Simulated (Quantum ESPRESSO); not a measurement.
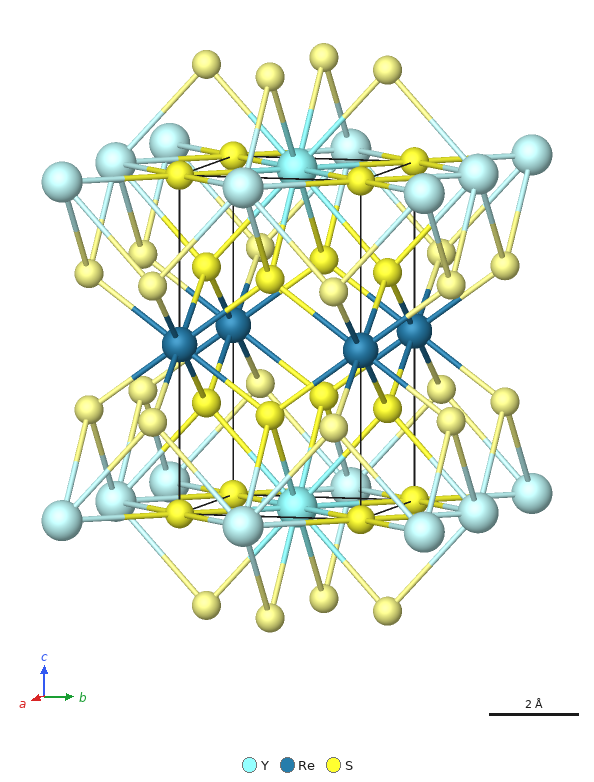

Fig. 1: The structure as given in the input (ball-and-stick view of the cell of the calculation, seen slightly off an axis; neighbours outside the cell are drawn fainter). An atom can appear more than once, as a periodic image.

**Run report: YReS5, band-structure run (part 1 of 2)**

System: YReS5 (7 atoms in the cell).
Method: Kohn-Sham DFT of a periodic cell, PBEsol with rVV10, JTH 2.0 PBE, no spin polarisation (Quantum ESPRESSO 7.5).

The structure was made by swapping elements on the sites of another compound; it need not be a known phase.

The program's output:
```
This program is part of the open-source Quantum ESPRESSO suite
     for quantum simulation of materials; please cite
         "P. Giannozzi et al., J. Phys.:Condens. Matter 21 395502 (2009);
         "P. Giannozzi et al., J. Phys.:Condens. Matter 29 465901 (2017);
         "P. Giannozzi et al., J. Chem. Phys. 152 154105 (2020);
          URL
     in publications or presentations arising from this work. More details at

     file Y.GGA_PBE-JTH.UPF: wavefunction(s)  5S 5P 4D 0D renormalized
     file Re.GGA_PBE-JTH.UPF: wavefunction(s)  6P 5D 0D renormalized
     file S.GGA_PBE-JTH.UPF: wavefunction(s)  3S 0S 3P 0P renormalized

     IMPORTANT: XC functional enforced from input :
     Exchange-correlation= SLA+PW+PSX+PSC+VV10
                           (   1   4  10   8  26   0   0)
     Any further DFT definition will be discarded
     Please, verify this is what you really want

     Message from routine setup:
     using ibrav=0 with symmetry is DISCOURAGED, use correct ibrav instead

     G-vector sticks info
     --------------------
     sticks:   dense  smooth     PW     G-vecs:    dense   smooth      PW
     Sum        1117     749    221                50833    27763    4587

     Using Slab Decomposition

     bravais-lattice index     =            0
     lattice parameter (alat)  =       8.0751  a.u.
     unit-cell volume          =     949.1601 (a.u.)^3
     number of atoms/cell      =            7
     number of atomic types    =            3
     number of electrons       =        56.00
     number of Kohn-Sham states=           38
     kinetic-energy cutoff     =      36.0000  Ry
     charge density cutoff     =     216.0000  Ry
     scf convergence threshold =      1.4E-09
     mixing beta               =       0.5000
     number of iterations used =            8  plain     mixing
     Exchange-correlation= SLA+PW+PSX+PSC+VV10
                           (   1   4  10   8  26   0   0)

     celldm(1)=   8.075083  celldm(2)=   0.000000  celldm(3)=   0.000000
     celldm(4)=   0.000000  celldm(5)=   0.000000  celldm(6)=   0.000000

     crystal axes: (cart. coord. in units of alat)
               a(1) = (   1.000000   0.000000   0.000000 )
               a(2) = (   0.000000   1.000000   0.000000 )
               a(3) = (   0.000000   0.000000   1.802596 )

     reciprocal axes: (cart. coord. in units 2 pi/alat)
               b(1) = (  1.000000  0.000000  0.000000 )
               b(2) = (  0.000000  1.000000  0.000000 )
               b(3) = (  0.000000  0.000000  0.554755 )

     PseudoPot. # 1 for Y  read from file:
     Y.GGA_PBE-JTH.UPF
     Pseudo is Projector augmented-wave + core cor, Zval = 11.0
     Generated using ATOMPAW code
     Shape of augmentation charge: BESSEL
     Using radial grid of 1070 points,  6 beta functions with:
                l(1) =   0
                l(2) =   0
                l(3) =   1
                l(4) =   1
                l(5) =   2
                l(6) =   2
     Q(r) pseudized with 0 coefficients

     PseudoPot. # 2 for Re read from file:
     Re.GGA_PBE-JTH.UPF
     Pseudo is Projector augmented-wave + core cor, Zval = 15.0
     Generated using ATOMPAW code
     Shape of augmentation charge: BESSEL
     Using radial grid of 1123 points,  6 beta functions with:
                l(1) =   0
                l(2) =   0
                l(3) =   1
                l(4) =   1
                l(5) =   2
                l(6) =   2
     Q(r) pseudized with 0 coefficients

     PseudoPot. # 3 for S  read from file:
     S.GGA_PBE-JTH.UPF
     Pseudo is Projector augmented-wave + core cor, Zval =  6.0
     Generated using ATOMPAW code
     Shape of augmentation charge: SINC**2
     Using radial grid of  999 points,  4 beta functions with:
                l(1) =   0
                l(2) =   0
                l(3) =   1
                l(4) =   1
     Q(r) pseudized with 0 coefficients

     atomic species   valence    mass     pseudopotential
     Y                11.00    88.90580     Y ( 1.00)
     Re               15.00   186.20700     Re( 1.00)
     S                 6.00    32.06000     S ( 1.00)

     16 Sym. Ops., with inversion, found

   Cartesian axes

     site n.     atom                  positions (alat units)
         1        Y      tau(   1) = (   0.5000000   0.5000000   0.0000000  )
         2        Re     tau(   2) = (   0.0000000   0.0000000   0.9012981  )
         3        S      tau(   3) = (   0.0000000   0.5000000   0.5388853  )
         4        S      tau(   4) = (   0.0000000   0.5000000   1.2637109  )
         5        S      tau(   5) = (   0.5000000   0.0000000   0.5388853  )
         6        S      tau(   6) = (   0.5000000   0.0000000   1.2637109  )
         7        S      tau(   7) = (   0.0000000   0.0000000   0.0000000  )

     number of k points=    30  Methfessel-Paxton smearing, width (Ry)=  0.0147
                       cart. coord. in units 2pi/alat
        k(    1) = (   0.0000000   0.0000000   0.0000000), wk =   0.0138889
        k(    2) = (   0.0000000   0.0000000   0.1386889), wk =   0.0277778
        k(    3) = (   0.0000000   0.0000000  -0.2773777), wk =   0.0138889
        k(    4) = (   0.0000000   0.1666667   0.0000000), wk =   0.0555556
        k(    5) = (   0.0000000   0.1666667   0.1386889), wk =   0.1111111
        k(    6) = (   0.0000000   0.1666667  -0.2773777), wk =   0.0555556
        k(    7) = (   0.0000000   0.3333333   0.0000000), wk =   0.0555556
        k(    8) = (   0.0000000   0.3333333   0.1386889), wk =   0.1111111
        k(    9) = (   0.0000000   0.3333333  -0.2773777), wk =   0.0555556
        k(   10) = (   0.0000000  -0.5000000   0.0000000), wk =   0.0277778
        k(   11) = (   0.0000000  -0.5000000   0.1386889), wk =   0.0555556
        k(   12) = (   0.0000000  -0.5000000  -0.2773777), wk =   0.0277778
        k(   13) = (   0.1666667   0.1666667   0.0000000), wk =   0.0555556
        k(   14) = (   0.1666667   0.1666667   0.1386889), wk =   0.1111111
        k(   15) = (   0.1666667   0.1666667  -0.2773777), wk =   0.0555556
        k(   16) = (   0.1666667   0.3333333   0.0000000), wk =   0.1111111
        k(   17) = (   0.1666667   0.3333333   0.1386889), wk =   0.2222222
        k(   18) = (   0.1666667   0.3333333  -0.2773777), wk =   0.1111111
        k(   19) = (   0.1666667  -0.5000000   0.0000000), wk =   0.0555556
        k(   20) = (   0.1666667  -0.5000000   0.1386889), wk =   0.1111111
        k(   21) = (   0.1666667  -0.5000000  -0.2773777), wk =   0.0555556
        k(   22) = (   0.3333333   0.3333333   0.0000000), wk =   0.0555556
        k(   23) = (   0.3333333   0.3333333   0.1386889), wk =   0.1111111
        k(   24) = (   0.3333333   0.3333333  -0.2773777), wk =   0.0555556
        k(   25) = (   0.3333333  -0.5000000   0.0000000), wk =   0.0555556
        k(   26) = (   0.3333333  -0.5000000   0.1386889), wk =   0.1111111
        k(   27) = (   0.3333333  -0.5000000  -0.2773777), wk =   0.0555556
        k(   28) = (  -0.5000000  -0.5000000   0.0000000), wk =   0.0138889
        k(   29) = (  -0.5000000  -0.5000000   0.1386889), wk =   0.0277778
        k(   30) = (  -0.5000000  -0.5000000  -0.2773777), wk =   0.0138889

     Dense  grid:    50833 G-vectors     FFT dimensions: (  40,  40,  72)

     Smooth grid:    27763 G-vectors     FFT dimensions: (  32,  32,  60)

     Check: negative core charge=   -0.000016

     Initial potential from superposition of free atoms

     starting charge      55.9955, renormalised to      56.0000

     negative rho (up, down):  2.730E-01 0.000E+00

Carrying out rVV10 run using the following parameters:
Nqs =      20    Nr_points =    1024   r_max =   100.000
b_value =  6.30000    beta =  0.00901
     q_mesh =  0.00010000  0.00030000  0.00058939  0.00100810
               0.00161396  0.00249058  0.00375900  0.00559430
               0.00824984  0.01209221  0.01765183  0.02569619
               0.03733578  0.05417739  0.07854596  0.11380545
               0.16482331  0.23864234  0.34545298  0.50000000

Gradients computed in Reciprocal space

     Starting wfcs are   76 randomized atomic wfcs

     Self-consistent Calculation

     iteration #  1     ecut=    36.00 Ry     beta= 0.50
     Davidson diagonalization with overlap
     ethr =  1.00E-02,  avg # of iterations =  2.1

     negative rho (up, down):  2.889E-01 0.000E+00

     total energy              =   -1388.94739935 Ry
     estimated scf accuracy    <       1.45220712 Ry

     iteration #  2     ecut=    36.00 Ry     beta= 0.50
     Davidson diagonalization with overlap
     ethr =  2.59E-03,  avg # of iterations =  3.9

     negative rho (up, down):  2.853E-01 0.000E+00

     total energy              =   -1388.46265498 Ry
     estimated scf accuracy    <      22.25304396 Ry

     iteration #  3     ecut=    36.00 Ry     beta= 0.50
     Davidson diagonalization with overlap
     ethr =  2.59E-03,  avg # of iterations =  2.8

     negative rho (up, down):  2.833E-01 0.000E+00

     total energy              =   -1389.80536869 Ry
     estimated scf accuracy    <       1.14190161 Ry

     iteration #  4     ecut=    36.00 Ry     beta= 0.50
     Davidson diagonalization with overlap
     ethr =  2.04E-03,  avg # of iterations =  1.1

     negative rho (up, down):  2.820E-01 0.000E+00

     total energy              =   -1389.83476878 Ry
     estimated scf accuracy    <       0.21938816 Ry

     iteration #  5     ecut=    36.00 Ry     beta= 0.50
     Davidson diagonalization with overlap
     ethr =  3.92E-04,  avg # of iterations =  3.1

     negative rho (up, down):  2.809E-01 0.000E+00

     total energy              =   -1389.84168949 Ry
     estimated scf accuracy    <       0.02622112 Ry

     iteration #  6     ecut=    36.00 Ry     beta= 0.50
     Davidson diagonalization with overlap
     ethr =  4.68E-05,  avg # of iterations =  5.8

     negative rho (up, down):  2.809E-01 0.000E+00

     total energy              =   -1389.84547350 Ry
     estimated scf accuracy    <       0.00419100 Ry

     iteration #  7     ecut=    36.00 Ry     beta= 0.50
     Davidson diagonalization with overlap
     ethr =  7.48E-06,  avg # of iterations =  3.4

     negative rho (up, down):  2.808E-01 0.000E+00

     total energy              =   -1389.84592168 Ry
     estimated scf accuracy    <       0.00015443 Ry

     iteration #  8     ecut=    36.00 Ry     beta= 0.50
     Davidson diagonalization with overlap
     ethr =  2.76E-07,  avg # of iterations =  4.6

     negative rho (up, down):  2.809E-01 0.000E+00

     total energy              =   -1389.84588756 Ry
     estimated scf accuracy    <       0.00033070 Ry

     iteration #  9     ecut=    36.00 Ry     beta= 0.50
     Davidson diagonalization with overlap
     ethr =  2.76E-07,  avg # of iterations =  2.0

     negative rho (up, down):  2.808E-01 0.000E+00

     total energy              =   -1389.84593070 Ry
     estimated scf accuracy    <       0.00040918 Ry

     iteration # 10     ecut=    36.00 Ry     beta= 0.50
     Davidson diagonalization with overlap
     ethr =  2.76E-07,  avg # of iterations =  1.1

     negative rho (up, down):  2.808E-01 0.000E+00

     total energy              =   -1389.84594686 Ry
     estimated scf accuracy    <       0.00001036 Ry

     iteration # 11     ecut=    36.00 Ry     beta= 0.50
     Davidson diagonalization with overlap
     ethr =  1.85E-08,  avg # of iterations =  2.0

     negative rho (up, down):  2.808E-01 0.000E+00

     total energy              =   -1389.84594694 Ry
     estimated scf accuracy    <       0.00000313 Ry

     iteration # 12     ecut=    36.00 Ry     beta= 0.50
     Davidson diagonalization with overlap
     ethr =  5.59E-09,  avg # of iterations =  2.2

     negative rho (up, down):  2.808E-01 0.000E+00

     total energy              =   -1389.84594717 Ry
     estimated scf accuracy    <          8.3E-09 Ry

     iteration # 13     ecut=    36.00 Ry     beta= 0.50
     Davidson diagonalization with overlap
     ethr =  1.49E-11,  avg # of iterations =  6.6

     negative rho (up, down):  2.808E-01 0.000E+00

     total energy              =   -1389.84594720 Ry
     estimated scf accuracy    <          7.0E-09 Ry

     iteration # 14     ecut=    36.00 Ry     beta= 0.50
     Davidson diagonalization with overlap
     ethr =  1.24E-11,  avg # of iterations =  2.0

     negative rho (up, down):  2.808E-01 0.000E+00

     total energy              =   -1389.84594720 Ry
     estimated scf accuracy    <          3.5E-09 Ry

     iteration # 15     ecut=    36.00 Ry     beta= 0.50
     Davidson diagonalization with overlap
     ethr =  6.16E-12,  avg # of iterations =  1.1

     negative rho (up, down):  2.808E-01 0.000E+00

     End of self-consistent calculation

          k = 0.0000 0.0000 0.0000 (  3427 PWs)   bands (ev):

   -71.2882 -33.9333 -33.1086 -33.1086 -32.8633 -13.8837 -13.8675 -13.8675
    -5.4177  -4.2730  -2.7590  -2.6806  -1.8382   3.7365   3.9661   3.9661
     4.5733   4.5733   4.8345   5.6319   7.4034   7.4034   7.9857   8.0087
     8.0087   8.2015   8.5524   9.0496   9.0496   9.1939   9.8743  11.0265
    11.2121  11.4555  11.4555  12.6559  12.8769  12.8769

          k = 0.0000 0.0000 0.1387 (  3464 PWs)   bands (ev):

   -71.2882 -33.9333 -33.1087 -33.1087 -32.8636 -13.8838 -13.8675 -13.8675
    -5.3184  -4.4933  -2.6649  -2.5930  -1.8640   3.4367   3.9423   3.9423
     4.6106   4.6106   5.0116   6.1031   7.2785   7.2785   7.8022   8.1312
     8.2036   8.2356   8.2356   8.6929   8.9354   8.9354  10.7357  11.1245
    11.1981  11.5922  11.5922  12.4693  12.5131  12.5131

          k = 0.0000 0.0000-0.2774 (  3500 PWs)   bands (ev):

   -71.2882 -33.9333 -33.1090 -33.1090 -32.8637 -13.8840 -13.8675 -13.8675
    -5.1499  -4.7609  -2.6483  -2.4471  -1.8906   3.1984   3.9208   3.9208
     4.6459   4.6459   5.2401   6.6361   7.1933   7.1933   7.2482   8.0325
     8.2057   8.3959   8.4627   8.4627   8.7946   8.7946  11.1844  11.1943
    11.6636  11.7353  11.7353  11.9725  12.1949  12.1949

          k = 0.0000 0.1667 0.0000 (  3471 PWs)   bands (ev):

   -71.2882 -33.9327 -33.1101 -33.1088 -32.8634 -13.8861 -13.8810 -13.8656
    -5.2492  -4.1658  -2.8513  -2.6822  -2.1055   3.6390   4.0975   4.2572
     4.4007   4.6780   5.0778   5.8616   6.9664   7.0257   7.5288   7.7108
     7.8906   7.9086   8.5076   8.6132   8.9950   9.2723  10.3204  11.3909
    11.6702  11.7061  11.8641  12.1873  12.6677  12.8078

          k = 0.0000 0.1667 0.1387 (  3464 PWs)   bands (ev):

   -71.2882 -33.9327 -33.1100 -33.1087 -32.8634 -13.8861 -13.8811 -13.8656
    -5.1557  -4.3691  -2.8321  -2.5509  -2.1155   3.5031   4.0591   4.2444
     4.4026   4.7332   5.1819   5.9493   6.8816   6.9513   7.7520   7.7924
     7.8206   7.8870   8.3990   8.5861   8.8611   9.1671  10.7488  11.4673
    11.6040  11.8512  11.8725  11.9298  12.5275  12.6499

          k = 0.0000 0.1667-0.2774 (  3456 PWs)   bands (ev):

   -71.2882 -33.9327 -33.1099 -33.1086 -32.8634 -13.8861 -13.8812 -13.8656
    -4.9991  -4.6166  -2.8150  -2.4441  -2.1161   3.3411   4.0261   4.3416
     4.3807   4.7828   5.4042   5.6842   6.9654   7.0482   7.6059   7.6543
     7.9882   8.0729   8.3685   8.4534   8.8971   9.0373  11.0284  11.1338
    11.8163  11.8846  11.9527  12.1374  12.2895  12.4296

          k = 0.0000 0.3333 0.0000 (  3456 PWs)   bands (ev):

   -71.2882 -33.9316 -33.1124 -33.1086 -32.8630 -13.9229 -13.8755 -13.8617
    -4.7845  -3.8490  -3.3346  -2.7048  -2.5295   3.6264   4.4294   4.4371
     4.9061   4.9107   4.9725   6.2375   6.3905   6.7819   6.8555   7.0250
     7.0567   7.4547   7.6786   8.6664   9.2573   9.4069  11.0060  11.3872
    11.3919  11.7159  12.6372  12.6499  12.9684  13.3494

          k = 0.0000 0.3333 0.1387 (  3469 PWs)   bands (ev):

   -71.2882 -33.9316 -33.1125 -33.1087 -32.8630 -13.9229 -13.8755 -13.8617
    -4.7067  -4.0121  -3.3067  -2.8221  -2.3262   3.7774   3.9939   4.3406
     4.9170   5.0916   5.3256   5.8455   6.3086   6.8272   6.8396   7.1704
     7.2313   7.3622   7.9535   8.6676   8.9501   9.2594  10.8930  11.2387
    11.6753  12.1100  12.5758  12.7260  13.0438  13.3681

          k = 0.0000 0.3333-0.2774 (  3456 PWs)   bands (ev):

   -71.2882 -33.9316 -33.1123 -33.1086 -32.8630 -13.9229 -13.8756 -13.8617
    -4.5825  -4.2099  -3.2735  -2.8917  -2.1861   3.5828   4.2751   4.3616
     4.6878   5.1772   5.4105   5.4325   6.6079   6.7205   6.8870   7.1970
     7.3811   7.4737   8.1368   8.5582   8.6546   9.0963  10.7109  11.2970
    12.0553  12.4073  12.4193  12.8607  13.0584  13.3826

          k = 0.0000-0.5000 0.0000 (  3472 PWs)   bands (ev):

   -71.2882 -33.9310 -33.1138 -33.1086 -32.8628 -13.9411 -13.8727 -13.8598
    -4.2911  -3.8471  -3.3821  -3.2984  -2.4495   3.7697   4.4890   4.6612
     4.6629   5.2738   5.4150   5.7788   6.1859   6.3895   6.6716   6.8764
     7.0279   7.2702   7.3583   8.3735   9.4174   9.7006  10.7720  11.2687
    11.4328  12.0486  12.5527  12.9019  13.2643  13.8570

          k = 0.0000-0.5000 0.1387 (  3462 PWs)   bands (ev):

   -71.2882 -33.9310 -33.1136 -33.1085 -32.8628 -13.9411 -13.8727 -13.8598
    -4.2288  -3.8045  -3.4947  -3.4350  -2.2750   3.9570   3.9854   4.5199
     4.6701   5.6050   5.6979   5.8471   6.1784   6.2849   6.8436   6.8794
     6.9276   6.9702   7.6009   8.3192   9.1433   9.2487  10.9283  11.4441
    11.7209  12.2683  12.6149  13.0795  13.3015  14.2581
```

Cost: the Quantum ESPRESSO run behind this (7 atoms in its input) needed 3.5 min (wall time) on one thread of Intel Xeon Platinum 8259CL (Skylake/Cascade Lake). The host was shared with other jobs, which can slow a run.
